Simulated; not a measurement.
# Sr (Fm-3m): electron–phonon coupling and resistivity, part 2 of 3

The plan: relax Sr (Fm-3m), check its phonons, and, if the lattice is stable, compute its Eliashberg function and ρ(T).

DFT PBE, scalar-relativistic, plane waves, PAW; PAW set soft_1.

So far. Step 2 (Relaxation): The largest force is now zero by symmetry and the largest stress component 0.0098 GPa, small enough for phonons. The relaxed cell has a = 6.021 Å (conventional setting).

### Step 3. Electron–phonon run: q 2×2×2, k 6×6×6, scattering 12×12×12

Phonons, couplings and the Boltzmann equation in one run.

Input file input.yaml:

```yaml
crystal:
  lattice:
    - [0.0, 3.010505936, 3.010505936]
    - [3.010505936, 0.0, 3.010505936]
    - [3.010505936, 3.010505936, 0.0]
  atoms:
    - { symbol: Sr, position: [0.0, 0.0, 0.0] }
kpoints:
  mp_grid: { grid: [6, 6, 6] }
hamiltonian:
  xc: pbe
  pseudopotentials: { kind: paw, paw: { folder: soft_1 } }
scf:
  occupations: { method: methfessel_paxton, width: 0.2 }
output:
  eigenvalues: true
phonons:
  method: dfpt
  qmesh: [2, 2, 2]
  temperatures: { t_max: 1000, t_step: 50 }
  qpath:
    path:
      - [[0.0, 0.0, 0.0], [0.5, 0.0, 0.5], [0.625, 0.25, 0.625]]
      - [[0.375, 0.375, 0.75], [0.0, 0.0, 0.0], [0.5, 0.5, 0.5], [0.5, 0.25, 0.75], [0.5, 0.0, 0.5]]
    npoints: 6
  electrical_resistivity:
    mesh: [12, 12, 12]
    temperatures: [20.0, 50.0, 80.0, 100.0, 150.0, 200.0, 273.0, 300.0, 400.0, 500.0, 600.0, 800.0]
  superconductivity: { mesh: [12, 12, 12] }
```

Run with:

```bash
dft run input.yaml --threads 16 --pin off --max-ram 92160MiB --backend cuda --events-out ev --progress --plain --runs-dir out --max-vram 78GiB
```

Numbers of over 12 decimals in the logs are rounded to 6 here.

Log:

```text
[...]
Crystal: 1 atoms, lattice volume = 54.569 Å³
Basis set: ecut = 420 eV, 1067 PW (Γ), exchange–correlation on 60×60×60 points (8 copies of the dense FFT grid, shifted against one another)
Bands: 9, of which v1, the nominal top of the filled ones, is band 5 counted from 1 (4 counted from 0)
Symmetry: 48 space group operations
k-points: 16 of 216
[...]
SCF iter   1: F=—  HF=-3544.212670 eV  |F-HF|=—  |Δ(HF+E_count)|=         —  Δρ=5.12e-3  dr2=1.65e-2  ethr=3.10e-3  ⟨swp⟩=6.2  Hψ=1267  notcnv=0
[...]
SCF iter   2: F=—  HF=-3544.217178 eV  |F-HF|=—  |Δ(HF+E_count)|=   4.51e-3  S|Δr|=    0.00e0  Δρ=3.45e-3  dr2=8.92e-3  ethr=1.65e-4  ⟨swp⟩=1.1  Hψ=273  notcnv=0
[...]
SCF iter   8: F=-3544.219621 eV  HF=-3544.219621 eV  |F-HF|=9.09e-13  |Δ(HF+E_count)|=  7.59e-11  S|Δr|=    0.00e0  Δρ=6.85e-8  dr2=2.57e-12  ethr=1.00e-12  ⟨swp⟩=6.4  Hψ=1386  notcnv=0
SCF 1 converged in 8 iterations: F = -3544.219621 eV  dr2 = 2.57e-12
[...]
NSCF: frozen V_eff on 16 k-points, pencils in batches of 32, up to order 36
[...]
NSCF: frozen V_eff on 16 k-points
[...]
DFPT response loops at q = (0, 0, 0) (fractional): preconditioner auto → Kerker (q_TF=auto, 2.056 Å⁻¹) (partly filled bands, converged f_vac=0.000); β = 1.00, the filter's whole step (`scf.mixing.beta` (0.50) is not read by the response loops under this deck's `scf.mixing.preconditioner`; to damp them name `kerker` or `kerker_dos`, under which they read `scf.mixing.beta`, and type it under 1.00, their step now; both keys bind the ground state too); Anderson in place of MSR1; while a model of the screening serves, it and β = 1 on shorter waves in the place of filter and β
[...]
SCF iter   1: F=—  HF=-3544.212670 eV  |F-HF|=—  |Δ(HF+E_count)|=         —  Δρ=5.12e-3  dr2=1.65e-2  ethr=3.10e-3  ⟨swp⟩=6.2  Hψ=1267  notcnv=0
[...]
SCF iter   7: F=—  HF=-3544.219621 eV  |F-HF|=—  |Δ(HF+E_count)|=   1.44e-9  S|Δr|=    0.00e0  Δρ=5.28e-7  dr2=2.15e-10  ethr=3.47e-11  ⟨swp⟩=2.5  Hψ=244  notcnv=0
[...]
SCF 2 converged in 8 iterations: F = -3544.219621 eV  dr2 = 2.66e-12
[...]
SCF converged after 8 iterations
[...]
500.00      2.5749e1              no      2.5749e1      2.5749e1      2.5749e1        3.3199e1          2.5432e1
    600.00      2.9280e1              no      2.9280e1      2.9280e1      2.9280e1        3.9029e1          2.9022e1
    800.00      3.5741e1              no      3.5741e1      3.5741e1      3.5741e1        5.0992e1          3.5629e1
  mean free path at 20 K (of a tensor a third of its trace): 954 nm by what each carries, 653 by the Fermi surface alone
[...]
Hall coefficient in a weak field at 200 K (a third of the trace): 5.773e-10 m³/C (as a tensor it moves by 22.6 % between the two finest meshes); by each state's relaxation time: 5.126e-10 m³/C; by a constant relaxation time: -1.438e-9 m³/C
[...]
the resistivity times a path that all electrons share, by the Fermi surface of the deck's mesh alone (a third of the trace): 2.734e-15 Ω·m²
  not converged in the mesh (λ; λ_tr; the resistivity at 20 K by 133.86 %; the resistivity at 50 K by 149.09 %; the resistivity at 80 K by 113.71 %; the resistivity at 100 K by 87.69 %; the resistivity at 150 K by 46.16 %; the resistivity at 200 K by 27.14 %; the resistivity at 273 K by 15.15 %; the resistivity at 300 K by 13.21 %; the resistivity at 400 K by 8.73 %; the resistivity at 500 K by 7.84 %; the resistivit [...]
  vibrations of 8 cells: unjudged by the run; compare a larger repeat
  the changes of the potential over all sites missed a rigid shift's by 0.00 % (the site terms' by 0.02 %)
  between the force constants' wavevectors the phonons are obtained by Fourier interpolation alone: along a vector of fewer than three repeats the shortest translation of the supercell is 8.515 Å, and under 10.644 Å the phonon self-energy is left out by default: enlarge phonons.supercell (under dfpt, phonons.qmesh)
--- Superconductivity: potentials and phonons of a 2×2×2 supercell ---
           mesh         λ    ħω_log (meV)  μ* declared at (meV)
       12×12×12    0.1637           7.929                8.961
          6×6×6    0.3916           8.735                9.365
          3×3×3    0.1257           8.535                9.190
  λ by the species' shares of the modes' patterns: Sr 0.1637
  with the Fermi level up to 12.5 meV (the hardest mode) off, states and modes as they are: density of states 0.5189 to 1.2639 /eV of one spin and cell, λ 0.0887 to 0.1746
  transition temperature on the deck's mesh (K), isotropic and anisotropic, restricted to the Fermi surface (FSR) and over the full bandwidth (FBW), and the last with the density of states resolved in a narrower window:
        μ*   McMillan   Allen–Dynes      iso. FSR      iso. FBW    aniso. FSR    aniso. FBW  narrow window
      0.08      0.000         0.000    none_found    none_found    none_found    none_found     none_found
      0.10      0.000         0.000    none_found    none_found    none_found    none_found     none_found
      0.12      0.000         0.000    none_found    none_found    none_found    none_found     none_found
      0.13      0.000         0.000    none_found    none_found    none_found    none_found     none_found
      0.14      0.000         0.000    none_found    none_found    none_found    none_found     none_found
      0.16          -             -    none_found    none_found    none_found    none_found     none_found
      0.20          -             -    none_found    none_found    none_found    none_found     none_found
  none_found: no transition down to 0.1 K
  isotope coefficients −∂ln Tc/∂ln M under μ* = 0.13, the force constants as they are, of the isotropic transitions restricted to the Fermi surface and over the full bandwidth: Sr - and -
  not converged in the mesh (λ, the transition temperature): between neighbouring meshes, the two finest first, λ moves by 139.17 % and 67.89 % and the anisotropic transition temperature over the full bandwidth at μ* = 0.13 by (not known) and (not known); converged means that the two finest part by at most 2.00 % and 5.00 %
  vibrations of 8 cells: unjudged by the run; compare a larger repeat
[...]
```

Elapsed: 6.6 s, on 1 × NVIDIA GB200 with 16 threads of Arm Neoverse V2, shared host; peak memory 1.4 GiB.

The column dr2 measures how far the density is from self-consistency, as an energy; F and HF (Harris–Foulkes) agree once it is small.

Numbers from this step:

* gap by band count: 0.02795 eV
* metallic on mesh: no
* gap on the k-mesh: 0.02795 eV
* direct gap on mesh: 0.02795 eV
* VBM k: 0.1667, 0.3333, -0.3333
* CBM k: 0.1667, 0.3333, -0.3333
* zero point energy: 0.01268 eV/cell
* share of imaginary modes in the plain interpolation between solved wavevectors: 0
* highest frequency, solved or plainly interpolated: 100.5 cm⁻¹
* Debye temperature (second moment): 131 K
* resistivity at 300 K: 17.7 μΩ cm
* coupling constant λ: 0.1637
* density of states at the Fermi level: 1.163 states/eV a spin and cell
* log mean phonon energy ħω_log: 7.929 meV
* transport coupling constant λ_tr: 0.1967, 0.1967, 0.1967 (xx, yy, zz)
* Drude plasma energy: 2.648, 2.648, 2.648 eV (xx, yy, zz)

Phonon-limited, linearised Boltzmann equation on a 12x12x12 mesh. Table of resistivity, along x by temperature:

```csv
temperature (K),"resistivity, along x (μΩ cm)"
20,0.419
50,3.14
80,5.65
100,7.05
150,10.1
200,12.9
273,16.5
300,17.7
400,21.9
500,25.8
600,29.3
800,35.7
```

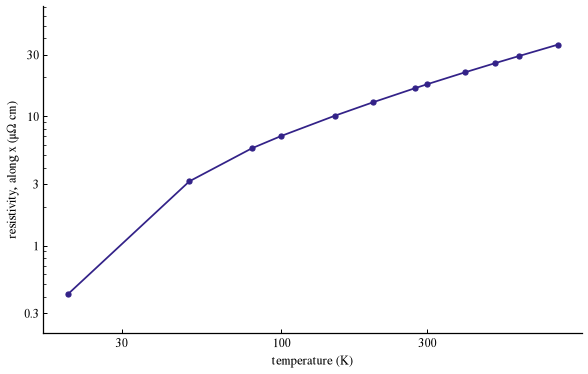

Resistivity, along x against temperature.

By its own test the run is not converged in the mesh. λ = 0.164 and 17.7 μΩ cm at 300 K. The run's own test puts 13 % between its two finest meshes on the component of the resistivity at 300 K that moves most, so it is not converged. By the run's own test λ moves by 139 % between its two finest scattering meshes.

### Step 4. Coupling and resistivity: q 3×3×3, k 9×9×9, scattering 12×12×12

The next rung changes the q mesh, which sets the reach of the force constants and couplings; the k mesh of the density and its response.

Edit input.yaml of step 3 so:

```diff
@@ -8,3 +8,3 @@
 kpoints:
-  mp_grid: { grid: [6, 6, 6] }
+  mp_grid: { grid: [9, 9, 9] }
 hamiltonian:
@@ -18,3 +18,3 @@
   method: dfpt
-  qmesh: [2, 2, 2]
+  qmesh: [3, 3, 3]
   temperatures: { t_max: 1000, t_step: 50 }
```

Log:

```text
[...]
Crystal: 1 atoms, lattice volume = 54.569 Å³
Basis set: ecut = 420 eV, 1067 PW (Γ), exchange–correlation on 60×60×60 points (8 copies of the dense FFT grid, shifted against one another)
Bands: 9, of which v1, the nominal top of the filled ones, is band 5 counted from 1 (4 counted from 0)
Symmetry: 48 space group operations
k-points: 35 of 729
[...]
0.13      0.000         0.000    none_found    none_found    none_found    none_found     none_found
      0.14          -             -    none_found    none_found    none_found    none_found     none_found
      0.16          -             -    none_found    none_found    none_found    none_found     none_found
      0.20          -             -    none_found    none_found    none_found    none_found     none_found
  none_found: no transition down to 0.1 K
[...]
vibrations of 27 cells: unjudged by the run; compare a larger repeat
[...]
[key lines of the parts left out:]
SCF converged after 8 iterations
```

The job ended after 6.2 s (1 × NVIDIA GB200 with 16 threads; peak memory 1.3 GiB; 35 s of CPU time).

This step gave:

```
gap by band count                                 : 0.09051 eV
gap on the k-mesh                                 : 0.09051 eV
direct gap on mesh                                : 0.2300 eV
VBM k                                             : 0.2222, 0.4444, -0.3333
CBM k                                             : 0, 0.2222, -0.4444
zero point energy                                 : 0.01280 eV/cell
highest frequency, solved or plainly interpolated : 105.4 cm⁻¹
Debye temperature (second moment)                 : 133 K
resistivity at 300 K                              : 17.08 μΩ cm
coupling constant λ                               : 0.1518
density of states at the Fermi level              : 1.171 states/eV a spin and cell
log mean phonon energy ħω_log                     : 8.049 meV
transport coupling constant λ_tr                  : 0.1894, 0.1894, 0.1894 (xx, yy, zz)
Drude plasma energy                               : 2.645, 2.645, 2.645 eV (xx, yy, zz)
resistivity times mean free path                  : 27.39, 27.39, 27.39 × 10⁻¹⁶ Ω m² (xx, yy, zz)
second-moment phonon energy ħω₂                   : 9.074 meV
```

Phonon-limited, linearised Boltzmann equation on a 12x12x12 mesh. The resistivity, along x by temperature:

```csv
temperature (K),"resistivity, along x (μΩ cm)"
20,0.395
50,2.98
80,5.38
100,6.74
150,9.71
200,12.4
273,15.9
300,17.1
400,21.2
500,24.9
600,28.3
800,34.6
```

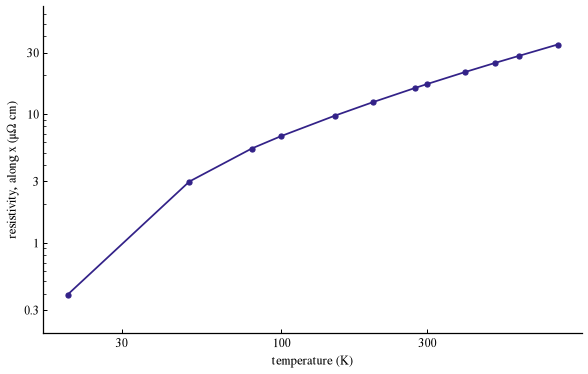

Resistivity, along x against temperature.

By its own test the run is not converged in the mesh. λ = 0.152 and 17.1 μΩ cm at 300 K, against 0.164 and 17.7 in the run with q 2×2×2, k 6×6×6, scattering 12×12×12 (-7.3 % and -3.5 %). The run's own test puts 13 % between its two finest meshes on the component of the resistivity at 300 K that moves most, more than that change; on the next coarser mesh the mean ρ changes by -3.4 % between the two runs, against -3.5 % on the finest. By the run's own test λ moves by 141 % between its two finest scattering meshes.

### Step 5. Coupling and resistivity: q 4×4×4, k 12×12×12, scattering 16×16×16

The next rung changes the q mesh, which sets the reach of the force constants and couplings; the k mesh of the density and its response; the scattering mesh, which samples the Fermi surface; the phonon self-energy between the q points, now taken in.

input.yaml, the sections that differ from step 4:

```yaml
kpoints:
  mp_grid: { grid: [12, 12, 12] }
phonons:
  method: dfpt
  qmesh: [4, 4, 4]
  temperatures: { t_max: 1000, t_step: 50 }
  qpath:
    path:
      - [[0.0, 0.0, 0.0], [0.5, 0.0, 0.5], [0.625, 0.25, 0.625]]
      - [[0.375, 0.375, 0.75], [0.0, 0.0, 0.0], [0.5, 0.5, 0.5], [0.5, 0.25, 0.75], [0.5, 0.0, 0.5]]
    npoints: 6
  electrical_resistivity:
    mesh: [16, 16, 16]
    temperatures: [20.0, 50.0, 80.0, 100.0, 150.0, 200.0, 273.0, 300.0, 400.0, 500.0, 600.0, 800.0]
  superconductivity: { mesh: [16, 16, 16] }
# crystal, hamiltonian, scf, output: as in step 4
```

Log:

```text
[...]
Crystal: 1 atoms, lattice volume = 54.569 Å³
Basis set: ecut = 420 eV, 1067 PW (Γ), exchange–correlation on 60×60×60 points (8 copies of the dense FFT grid, shifted against one another)
Bands: 9, of which v1, the nominal top of the filled ones, is band 5 counted from 1 (4 counted from 0)
Symmetry: 48 space group operations
k-points: 72 of 1728
[...]
0.20          -             -    none_found    none_found    none_found    none_found     none_found
  none_found: no transition down to 0.1 K
[...]
not converged in the mesh (λ): between neighbouring meshes, the two finest first, λ moves by 27.96 % and 11165.61 % and the anisotropic transition temperature over the full bandwidth at μ* = 0.13 by nothing (neither mesh has one) and (not known); converged means that the two finest part by at most 2.00 % and 5.00 %
  vibrations of 64 cells: unjudged by the run; compare a larger repeat
[...]
[key lines of the parts left out:]
SCF converged after 8 iterations
```

Run time: 16 s. Hardware: 1 × NVIDIA GB200 with 16 threads; peak memory 3 GiB.

Numbers from this step:

| Quantity | Value |
| --- | --- |
| metallic on mesh | yes |
| gap on the k-mesh | 0 eV |
| zero point energy | 0.01282 eV/cell |
| highest frequency, solved or plainly interpolated | 103.5 cm⁻¹ |
| resistivity at 300 K | 21.53 μΩ cm |
| coupling constant λ | 0.1485 |
| density of states at the Fermi level | 1.186 states/eV a spin and cell |
| log mean phonon energy ħω_log | 6.581 meV |
| transport coupling constant λ_tr | 0.2087, 0.2087, 0.2087 (xx, yy, zz) |
| Drude plasma energy | 2.441, 2.441, 2.441 eV (xx, yy, zz) |
| resistivity times mean free path | 27.4, 27.4, 27.4 × 10⁻¹⁶ Ω m² (xx, yy, zz) |
| second-moment phonon energy ħω₂ | 8.444 meV |
| coupling λ by branch | 0.0505, 0.0211, 0.077 (branches by rank of frequency) |

By its own test the run is not converged in the mesh. λ = 0.148 and 21.5 μΩ cm at 300 K, against 0.152 and 17.1 in the run with q 3×3×3, k 9×9×9, scattering 12×12×12 (-2.2 % and +26.1 %). The run's own test puts 27 % between its two finest meshes on the component of the resistivity at 300 K that moves most, more than that change. By the run's own test λ moves by 28 % between its two finest scattering meshes.

### Step 6. Electron–phonon run: q 4×4×4, k 16×16×16, scattering 20×20×20

The next rung changes the k mesh of the density and its response; the scattering mesh, which samples the Fermi surface.

Edit input.yaml of step 5 so:

```diff
@@ -8,3 +8,3 @@
 kpoints:
-  mp_grid: { grid: [12, 12, 12] }
+  mp_grid: { grid: [16, 16, 16] }
 hamiltonian:
@@ -26,4 +26,4 @@
   electrical_resistivity:
-    mesh: [16, 16, 16]
+    mesh: [20, 20, 20]
     temperatures: [20.0, 50.0, 80.0, 100.0, 150.0, 200.0, 273.0, 300.0, 400.0, 500.0, 600.0, 800.0]
-  superconductivity: { mesh: [16, 16, 16] }
+  superconductivity: { mesh: [20, 20, 20] }
```

Log:

```text
[...]
Crystal: 1 atoms, lattice volume = 54.569 Å³
Basis set: ecut = 420 eV, 1067 PW (Γ), exchange–correlation on 60×60×60 points (8 copies of the dense FFT grid, shifted against one another)
Bands: 9, of which v1, the nominal top of the filled ones, is band 5 counted from 1 (4 counted from 0)
Symmetry: 48 space group operations
k-points: 145 of 4096
[...]
0.13          -             -    none_found    none_found    none_found    none_found     none_found
      0.14          -             -    none_found    none_found    none_found    none_found     none_found
      0.16          -             -    none_found    none_found    none_found    none_found     none_found
      0.20          -             -    none_found    none_found    none_found    none_found     none_found
  none_found: no transition down to 0.1 K
[...]
vibrations of 64 cells: unjudged by the run; compare a larger repeat
[...]
[key lines of the parts left out:]
SCF converged after 8 iterations
```

It took 20 s on 1 × NVIDIA GB200 with 16 threads; peak memory 3 GiB; 2.7 min of CPU time.

This step gave:

* zero point energy: 0.01281 eV/cell
* highest frequency, solved or plainly interpolated: 103.6 cm⁻¹
* resistivity at 300 K: 21.99 μΩ cm
* coupling constant λ: 0.1257
* density of states at the Fermi level: 0.8254 states/eV a spin and cell
* log mean phonon energy ħω_log: 6.706 meV
* transport coupling constant λ_tr: 0.1476, 0.1476, 0.1476 (xx, yy, zz)
* Drude plasma energy: 2.403, 2.403, 2.403 eV (xx, yy, zz)
* resistivity times mean free path: 27.25, 27.25, 27.25 × 10⁻¹⁶ Ω m² (xx, yy, zz)
* second-moment phonon energy ħω₂: 8.466 meV
* coupling λ by branch: 0.0428, 0.0189, 0.064 (branches by rank of frequency)

Some points of the scattering mesh along the symmetry lines, up to three branches each (those of largest λ), at most 39 rows; the frequencies are those of the scattering step, which can differ from the solved and plainly interpolated ones; single rows converge slowly. Mode couplings:

```csv
q1,q2,q3,branch,ħω (meV),λ_q,half width (meV)
0.05,0,0.05,1,1.38,0.685,0.00339
0.05,0,0.05,2,1.38,0.685,0.00339
0.05,0,0.05,3,1.66,0.433,0.00308
0.15,0,0.15,1,4.29,0.0069,3.29e-4
0.15,0,0.15,2,4.29,0.0069,3.29e-4
0.15,0,0.15,3,5.03,0.0743,0.00488
0.25,0,0.25,1,6.83,0.00458,5.54e-4
0.25,0,0.25,2,6.83,0.00458,5.54e-4
0.25,0,0.25,3,8.44,0.0394,0.00728
0.35,0,0.35,1,8.59,0.00453,8.68e-4
0.35,0,0.35,2,8.59,0.00453,8.68e-4
0.35,0,0.35,3,11.11,0.0184,0.0059
0.45,0,0.45,1,9.52,0.00315,7.41e-4
0.45,0,0.45,2,9.52,0.00315,7.41e-4
0.45,0,0.45,3,12.63,0.0214,0.00883
0.55,0.1,0.55,1,9.43,0.0111,0.00256
0.55,0.1,0.55,2,9.8,0.0112,0.0028
0.55,0.1,0.55,3,12.71,0.0128,0.00537
0.35,0.35,0.7,1,7.92,0.0509,0.00828
0.35,0.35,0.7,2,10.43,0.0609,0.0172
0.35,0.35,0.7,3,11.62,0.00428,0.0015
0.25,0.25,0.5,1,5.54,0.137,0.0109
0.25,0.25,0.5,2,9.33,0.00518,0.00117
0.25,0.25,0.5,3,10.38,0.298,0.0833
0.15,0.15,0.3,1,3.12,0.15,0.0038
0.15,0.15,0.3,2,6.11,0.00935,9.06e-4
0.15,0.15,0.3,3,8.03,0.209,0.0349
0.05,0.05,0.1,1,0.94,0.746,0.0017
0.05,0.05,0.1,2,2,0.184,0.00191
0.05,0.05,0.1,3,2.9,0.344,0.00752
0.1,0.1,0.1,1,1.66,0.432,0.00307
0.1,0.1,0.1,2,1.66,0.432,0.00307
0.1,0.1,0.1,3,3.82,0.227,0.00857
0.2,0.2,0.2,1,3.28,0.0412,0.00115
0.2,0.2,0.2,2,3.28,0.0412,0.00115
0.2,0.2,0.2,3,7.33,0.0923,0.0129
0.3,0.3,0.3,1,4.72,0.0069,3.99e-4
0.3,0.3,0.3,2,4.72,0.0069,3.99e-4
0.3,0.3,0.3,3,9.86,0.0318,0.00801
```

By its own test the run is not converged in the mesh. λ = 0.126 and 22.0 μΩ cm at 300 K, against 0.148 and 21.5 in the run with q 4×4×4, k 12×12×12, scattering 16×16×16 (-15.4 % and +2.1 %). The run's own test puts 11 % between its two finest meshes on the component of the resistivity at 300 K that moves most, more than that change. By the run's own test λ moves by 52 % between its two finest scattering meshes.

(Continued in part 3 of 3.)

[Logs are printed without paths, hosts, clocks, repeated set-up lines and the standing remarks that a program may print on its own settings, such as how far it seeks lower states.]

[Hosts, paths, dates, database ids (printed as entryN), source tags and the programs' standing remarks are cut or masked in the printed files.]
